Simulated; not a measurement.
# Band extrema and thermoelectric coefficients of MnHO2

How do electrons and holes move in MnHO2? Find the band edges, their curvature and the transport coefficients against doping.

Main program and level: unnamed code; DFT PBEsol+U, scalar-relativistic, plane waves, PAW.

## Step 1: Starting point

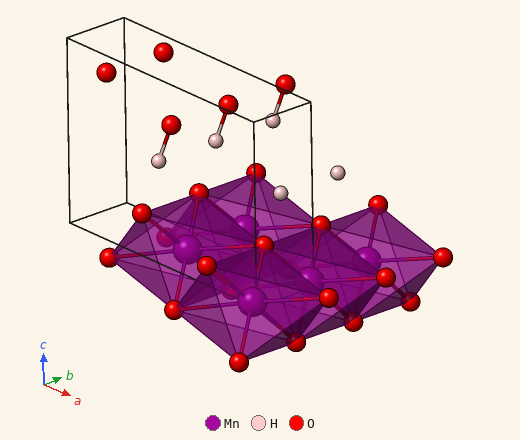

The cell as given, slightly off an axis (manganese purple, hydrogen pink, oxygen red). 1×2×1 cells are drawn. This picture shows the conventional cell, with its axes. Bonds to atoms that aren't drawn are left out. Some periodic images of atoms are drawn too.

## Step 2: A first look on a coarse mesh

A cheap first run: it tells metal from semiconductor and sets the mesh and the occupations of what follows.

input.yaml reads:

```yaml
crystal:
  lattice:
    - [2.829673, -1.444065, 0.0]
    - [2.829673, 1.444065, 0.0]
    - [-1.431255, 0.0, 4.531355]
  atoms:
    - { symbol: Mn, position: [0.022093, 0.022093, 0.981226], spin: 4.0 }
    - { symbol: H, position: [0.51566, 0.51566, 0.445279] }
    - { symbol: O, position: [0.444825, 0.444825, 0.217529] }
    - { symbol: O, position: [0.610372, 0.610372, 0.77118] }
kpoints:
  mp_grid: { grid: [8, 8, 4] }
hamiltonian:
  xc: pbesol
  hubbard: { sites: [{ species: Mn, l: d, u_eff: 3.9 }] }
scf:
  occupations: { method: gaussian, width: 0.1 }
  lower_state_search: "off"
output:
  forces: true
  stress: true
  eigenvalues: true
  populations: true
magnetization:
  spin_polarized: true
```

Command:

```sh
dft run input.yaml --threads 2 --pin off --max-ram 5120MiB --backend cpu --events-out ev --progress --plain --runs-dir out
```

Numbers of over 12 decimals in the logs are rounded to 6 here.

Output:

```text
Mn: projections on atomic orbitals take those of the free atom [Ne] 3s2 3p6 3d5 4s2, of charge +0.00 (hamiltonian.pseudopotentials.projection_atoms); the dataset's partial waves leave at most 9.0e-7 of an orbital's norm unspanned inside its sphere
H: projections on atomic orbitals take those of the free atom 1s1, of charge +0.00 (hamiltonian.pseudopotentials.projection_atoms); the dataset's partial waves leave at most 1.2e-11 of an orbital's norm unspanned inside its sphere
O: projections on atomic orbitals take those of the free atom [He] 2s2 2p4, of charge +0.00 (hamiltonian.pseudopotentials.projection_atoms); the dataset's partial waves leave at most 1.9e-8 of an orbital's norm unspanned inside its sphere
Engine: dft, x86_64-unknown-linux-gnu
Pseudopotentials: kind: paw
Pseudopotential: Mn, paw, valence charge 15, recommended cutoff 420 eV (normal), Mn.paw
Pseudopotential: H, paw, valence charge 1, recommended cutoff 420 eV (normal), H.paw
Pseudopotential: O, paw, valence charge 6, recommended cutoff 420 eV (normal), O.paw
Functional definition: PBEsol
  exchange = pbesol_x
  correlation = pbesol_c
Crystal: 4 atoms, lattice volume = 37.032 Å³
Basis set: ecut = 420 eV, 735 PW (Γ), exchange–correlation on 48×48×64 points (8 copies of the dense FFT grid, shifted against one another)
Bands: 20, of which v1, the nominal top of the filled ones, is band 14 counted from 1 (13 counted from 0)
Symmetry: 2 space group operations
Space group: Cm (ITA 8), of the structure as read, at distance tolerance 3.3e-5 Å
Magnetic group: BNS 8.32 (UNI 39), of the structure as read, at distance tolerance 3.3e-5 Å
k-points: 78 of 256 (time reversal used)
Non-local potential: Mn, projectors of the file, l = 0: 3, l = 1: 2, l = 2: 3, l = 3: 1
Non-local potential: H, projectors of the file, l = 0: 2, l = 1: 1
Non-local potential: O, projectors of the file, l = 0: 2, l = 1: 2, l = 2: 1
PAW form: soft (Blöchl's): semilocal exchange-correlation on the pseudo side does not see the compensation charge
PAW frozen core: Mn, regenerated for the run's functional, and the local potential with it (the file was generated under x = pbe(κ = 0.804, μ = 0.219515), c = pbe(β = 0.066725))
PAW frozen core: O, regenerated for the run's functional, and the local potential with it (the file was generated under x = pbe(κ = 0.804, μ = 0.219515), c = pbe(β = 0.066725))
PAW one-centre angular grid: Mn, 590 points (default); XC on 64 Gauss nodes
PAW one-centre angular grid: H, 110 points (default); XC on 64 Gauss nodes
PAW one-centre angular grid: O, 110 points (default); XC on 64 Gauss nodes
Initial density: superposition of atomic densities (chi_scale 0.1, normalization cell, long waves kept (reshape's long-wave potential 0.10 eV rms))
Starting moments: Σ|m| = 4 μB on 1 of 4 sites
Initial wavefunctions: pseudopotential atomic-orbital guess
Functional: x = pbesol(κ = 0.804, μ = 0.123457), c = pbesol(β = 0.046)
SCF iter   1: F=—  HF=-5007.903770 eV  |F-HF|=—  |Δ(HF+E_count)|=         —  Δρ=1.33e-1 (↑1.33e-1 ↓1.00e-1)  dr2=2.13e1  dr2_m=2.90e-1  M=3.979 μB ∫|m|=4.032 μB  β_m=0.30  ethr=3.10e-3  ⟨swp⟩=4.9  Hψ=12287  notcnv=0
preconditioner: auto → Kerker (q_TF=auto, 2.604 Å⁻¹)  [metal: Δε(μ)=0.022 eV  Ē_g=13.031 eV  σ=0.100 eV  W_gap=0.12  n_scr=10 (ndim 8)  ℏωp=27.3 eV  f_vac=0.023  D(μ)=0.89/eV (n_scr^D=2)]
spin=Collinear: Kerker preconditioning applied to the charge; magnetization (m = ρ↑ − ρ↓) channel mixes plain (no charge-response kernel on spin).
SCF iter   2: F=—  HF=-5005.171164 eV  |F-HF|=—  |Δ(HF+E_count)|=    2.73e0  Δρ=5.04e-2 (↑5.04e-2 ↓3.40e-2)  dr2=2.13e0  dr2_m=3.28e-1  M=4.000 μB ∫|m|=4.289 μB  β_m=0.30  ethr=3.10e-3  ⟨swp⟩=3.3  Hψ=8046  notcnv=0  defer=168
Mixer restart at iter 2: flushing history
spin-set hold released at iteration 2 (the charge has settled, or the pull on large starting moments outlasts its swing): the magnetisation degrees of freedom join the quasi-Newton model from the next iteration; the mixer history was flushed
SCF iter   3: F=—  HF=-5005.083863 eV  |F-HF|=—  |Δ(HF+E_count)|=   8.73e-2  Δρ=3.52e-2 (↑3.52e-2 ↓2.58e-2)  dr2=1.29e0  dr2_m=1.56e-1  M=4.000 μB ∫|m|=4.280 μB  β_m=0.65  ethr=3.10e-3  ⟨swp⟩=2.0  Hψ=4344  notcnv=0  defer=167
SCF iter   4: F=—  HF=-5005.015905 eV  |F-HF|=—  |Δ(HF+E_count)|=   6.80e-2  Δρ=9.52e-3 (↑9.52e-3 ↓7.60e-3)  dr2=1.85e-1  dr2_m=4.75e-3  M=4.000 μB ∫|m|=4.226 μB  β_m=0.78  ethr=3.10e-3  ⟨swp⟩=2.9  Hψ=5519  notcnv=0  defer=167
SCF iter   5: F=—  HF=-5005.002498 eV  |F-HF|=—  |Δ(HF+E_count)|=   1.34e-2  Δρ=8.02e-3 (↑8.02e-3 ↓5.39e-3)  dr2=6.86e-2  dr2_m=2.62e-3  M=4.000 μB ∫|m|=4.193 μB  β_m=0.80  ethr=6.59e-4  ⟨swp⟩=2.1  Hψ=5114  notcnv=0  defer=204
SCF iter   6: F=—  HF=-5004.996436 eV  |F-HF|=—  |Δ(HF+E_count)|=   6.06e-3  Δρ=2.54e-3 (↑2.23e-3 ↓2.54e-3)  dr2=1.27e-2  dr2_m=1.07e-4  M=4.000 μB ∫|m|=4.173 μB  β_m=0.90  ethr=2.45e-4  ⟨swp⟩=2.1  Hψ=5106  notcnv=0  defer=204
SCF iter   7: F=—  HF=-5004.999982 eV  |F-HF|=—  |Δ(HF+E_count)|=   3.55e-3  Δρ=1.70e-3 (↑1.70e-3 ↓1.54e-3)  dr2=4.27e-3  dr2_m=7.23e-6  M=4.000 μB ∫|m|=4.168 μB  β_m=0.84  ethr=4.54e-5  ⟨swp⟩=2.1  Hψ=4755  notcnv=0  defer=204
SCF iter   8: F=—  HF=-5005.000528 eV  |F-HF|=—  |Δ(HF+E_count)|=   5.46e-4  Δρ=1.26e-3 (↑1.26e-3 ↓6.95e-4)  dr2=1.22e-3  dr2_m=5.25e-5  M=4.000 μB ∫|m|=4.166 μB  β_m=0.73  ethr=1.53e-5  ⟨swp⟩=2.0  Hψ=4768  notcnv=0  defer=204
SCF iter   9: F=—  HF=-5005.000592 eV  |F-HF|=—  |Δ(HF+E_count)|=   6.39e-5  Δρ=2.99e-4 (↑2.88e-4 ↓2.99e-4)  dr2=7.10e-5  dr2_m=6.77e-6  M=4.000 μB ∫|m|=4.166 μB  β_m=0.87  ethr=4.36e-6  ⟨swp⟩=2.3  Hψ=4410  notcnv=0  defer=204
SCF iter  10: F=—  HF=-5005.000670 eV  |F-HF|=—  |Δ(HF+E_count)|=   7.79e-5  Δρ=1.53e-4 (↑7.55e-5 ↓1.53e-4)  dr2=7.60e-6  dr2_m=2.94e-6  M=4.000 μB ∫|m|=4.167 μB  β_m=0.93  ethr=2.54e-7  ⟨swp⟩=2.2  Hψ=4522  notcnv=0  defer=204
SCF iter  11: F=—  HF=-5005.000681 eV  |F-HF|=—  |Δ(HF+E_count)|=   1.08e-5  Δρ=7.02e-5 (↑7.02e-5 ↓1.91e-5)  dr2=1.77e-6  dr2_m=3.18e-7  M=4.000 μB ∫|m|=4.168 μB  β_m=0.97  ethr=2.71e-8  ⟨swp⟩=2.0  Hψ=4343  notcnv=0  defer=204
iter 12 met the thresholds in force, and the SCF goes on: an eigenvalue changes by 0.88 meV, over its tolerance of 0.50 meV (output.eigenvalues, Limitations)
SCF iter  12: F=-5005.000681 eV  HF=-5005.000681 eV  |F-HF|=2.40e-8  |Δ(HF+E_count)|=   5.37e-7  Δρ=1.12e-5 (↑1.12e-5 ↓4.79e-6)  dr2=4.88e-8  dr2_m=1.21e-8  M=4.000 μB ∫|m|=4.168 μB  β_m=0.98  ethr=3.57e-10  ⟨swp⟩=6.2  Hψ=16154  notcnv=0
SCF iter  13: F=-5005.000681 eV  HF=-5005.000681 eV  |F-HF|=1.82e-9  |Δ(HF+E_count)|=   4.36e-8  Δρ=2.90e-6 (↑2.90e-6 ↓2.74e-6)  dr2=9.56e-9  dr2_m=3.06e-10  M=4.000 μB ∫|m|=4.168 μB  ethr=1.74e-10  ⟨swp⟩=2.6  Hψ=10856  notcnv=0
SCF 1 converged in 13 iterations: F = -5005.000681 eV  dr2 = 9.56e-9
  greatest PAW one-centre occupation: 1.002 electrons in one spin orbital (limit 2), on the Mn atom at site 0 (counted from 0), in its partial waves of l = 1
SCF converged after 13 iterations
an eigenvalue changed by more than its tolerance at an iteration that met the thresholds in force, so the SCF went on 1 time: the last check found none over its tolerance
Magnetization: 4.0000 μB (16.0000 up, 12.0000 down)
Absolute magnetization: 4.1763 μB (∫|ρ↑−ρ↓|, with the PAW one-centre terms)
Spin contamination: 0.0673 ħ² per cell (⟨S²⟩ above its minimum at these occupations)
Per-site moments (μB) at R_I (Å): [(3.341388, 0.786092), (0.00479034, 0.426827), (0.00470289, 0.426827), (-0.00758677, 0.609844)]
Free energy (F): -5005.000681 eV
Harris-Foulkes:  -5005.000681 eV  (|F-HF|=1.82e-9)
Internal energy: -5005.000681 eV  (E = F + TS)
E sigma→0 (E₀):  -5005.000681 eV
Fermi energy:    8.372398 eV
--- Per-component energies (eV) ---
  E_band       = -373.723701
  E_kinetic    = 660.752165
  E_local      = -3393.968882  (includes V_loc(G=0)·N_el)
  E_nonlocal   = 344.937393
  E_hartree    = 1365.094646
  E_xc         = -265.196618
  E_vxc        = -340.643832  (∫ρ·V_xc dr)
  E_hubbard    = 1.475560  (on-site DFT+U / exact-exchange correction)
  E_vhub       = -6.897140  (the Hubbard potential's part of the band-sum identity)
  E_paw        = -1575.809570  (= ΣΔE_a)
  E_vpaw       = -368.098644  (= ΣTr[D̂ρ^β])
  E_aug_tail   = 0.003898  (compensation charges beyond the density's cutoff)
  E_ewald      = -2142.529499
  E_core_change = 0.240226  (= ΣΔE_core)
  E_smearing   = -0.000000  (= −TS)
  E_closure    = 0.000000  (closes the sum)
  Σ components = -5005.000681   (vs F -5005.000681, Δ=0.00e0)
--- Forces (eV/Å), atoms counted from 1 ---
  atom   1  Mn    -0.06496690     0.00000000     0.13853084
  atom   2  H      0.06128912     0.00000000     0.48405971
  atom   3  O     -0.08708958     0.00000000    -0.41274018
  atom   4  O      0.09076106    -0.00000000    -0.20992864
  max |Σ_I F_I| component: 7.83e-5 eV/Å
--- Stress (GPa, compression-positive) ---
        2.026891       0.000000      -0.066228
        0.000000       2.828071       0.000000
       -0.066227       0.000000       2.432107
  P = ⅓ Tr σ = 2.4290 GPa (24.290 kbar)
--- Band table (eV; the first three rows and the last of 156) ---
  k-point 0 ↑: bands = [... 10 lower, 3.4444, 3.7668, 5.5677, 5.5822, 6.1514, 7.9967, 9.9919, 11.8775, ... 2 higher]
  k-point 1 ↑: bands = [... 10 lower, 3.4171, 3.4376, 5.7078, 5.7105, 5.9078, 7.8839, 9.8831, 12.6860, ... 2 higher]
  k-point 2 ↑: bands = [... 10 lower, 3.2986, 3.4320, 5.7223, 5.8507, 5.9347, 7.7503, 9.7683, 13.3676, ... 2 higher]
  k-point 77 ↓: bands = [... 10 lower, 5.0627, 5.1910, 10.5503, 11.4807, 11.6228, 12.1416, 12.2097, 16.4798, ... 2 higher]
Occupation matrices written to <dir>
--- Löwdin populations: 4 sites ---
  site symbol       q [e]    m [muB]
     0     Mn     13.5717     3.9223
     1      H      0.6351     0.0077
     2      O      6.8041     0.0281
     3      O      6.8325     0.0147
  spilling = 0.005591 (of n_electrons = 28.000000)
```

Wall time 24 s (2 threads of Intel Xeon Platinum 8259CL at 2.50GHz (Skylake/Cascade Lake), shared host); peak memory 0.49 GiB; 30 s of CPU time.

Reading the cycles: dr2 is the Hartree energy of the density residual (eV), the measure of convergence; HF is the Harris–Foulkes estimate of the energy, which meets the free energy F at convergence.

A gap read on the k-mesh alone can miss the band edges.

Numbers from this step:

| Item | Value |
| --- | --- |
| free energy | -5005.0007 eV |
| magnetization | 4 μB |
| absolute magnetization | 4.176 μB |
| site moments | 3.341, 0.004790, 0.004703, -0.007587 μB |
| pressure | 2.429 GPa |
| energy per atom | -1251.2502 eV |
| volume per atom | 9.258 Å³ |
| gap by spin | 0.7650, 4.259 eV |
| VBM k | 0, 0, 0 |
| CBM k | 0.125, -0.125, -0.5 |
| gap on the ground-state mesh | 0.7650 eV |
| direct gap on the ground-state mesh | 1.338 eV |

Site moment by atom:

```csv
atom,site moment (μB)
Mn1,3.34
H2,0.00
O3,0.00
O4,-0.01
```

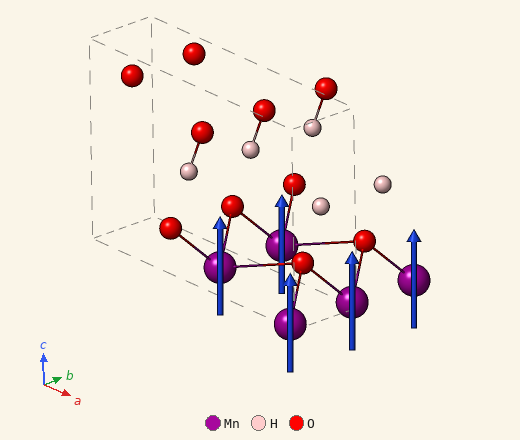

Site moment as arrows, the longest 3.34 μB. Up and down stand for the sign. Arrows give size and sign along the axis of quantisation, drawn up and down the page. Bonds to atoms that aren't drawn are left out. 1×2×1 conventional cells are drawn. Some periodic images of atoms are drawn too.

Force by atom:

| atom | x (eV/Å) | y (eV/Å) | z (eV/Å) | size |
| --- | --- | --- | --- | --- |
| Mn1 | -0.065 | 0.000 | 0.139 | 0.153 |
| H2 | 0.061 | 0.000 | 0.484 | 0.488 |
| O3 | -0.087 | 0.000 | -0.413 | 0.422 |
| O4 | 0.091 | 0.000 | -0.210 | 0.229 |

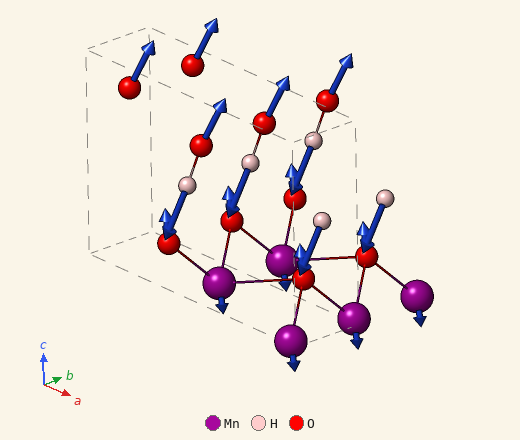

Force as arrows, the longest 0.488 eV/Å. Bonds to atoms that aren't drawn are left out. 1×2×1 conventional cells are drawn. Some periodic images of atoms are drawn too.

The cell starts compressed (2.4 GPa), and the mesh shows a gap of 0.77 eV.

(Continued in part 2 of 4.)

[Launcher and loader lines and one remark on files are left out of these logs.]

[Logs are printed without paths, hosts, clocks, repeated set-up lines and the standing remarks that a program may print on its own settings, such as how far it seeks lower states.]

[Hosts, paths, dates, database ids (printed as entryN), source tags and the programs' standing remarks are cut or masked in the printed files.]
